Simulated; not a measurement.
# Structure of LaTe₃

LaTe₃, orthorhombic, space group Cmcm (No. 63), with a = 4.370 Å, b = 26.311 Å and c = 4.364 Å. Cell and atoms were relaxed with PBEsol.

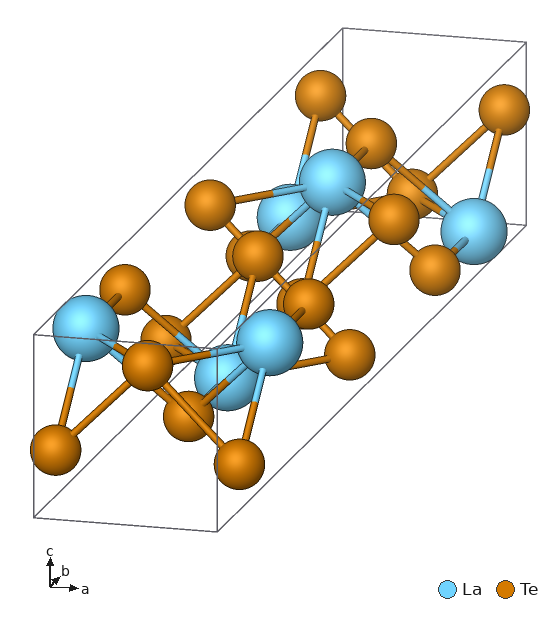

An atom on a face belongs half to this cell, one on an edge a quarter and one at a corner an eighth, since the neighbouring cells share it. That gives:

| element | place | drawn | share of each | atoms |
| --- | --- | --- | --- | --- |
| La | on a face | 4 | 1/2 | 2 |
| La | inside | 2 | 1 | 2 |
| Te | on a face | 12 | 1/2 | 6 |
| Te | inside | 6 | 1 | 6 |

So the cell holds 4 La and 12 Te, which is four formula units of LaTe₃.

Its volume is 501.76 Å³ and the atoms in it weigh 2086.82 u, so the density is 2086.82 × 1.6605 / 501.76 = 6.91 g/cm³.

Cost of the run (cell relaxation, PBEsol, LaTe3, 8 atoms, k-mesh 8×8×8, cutoff 420 eV): 4.1 min of wall time on 4 threads of Arm Neoverse V1, shared host.
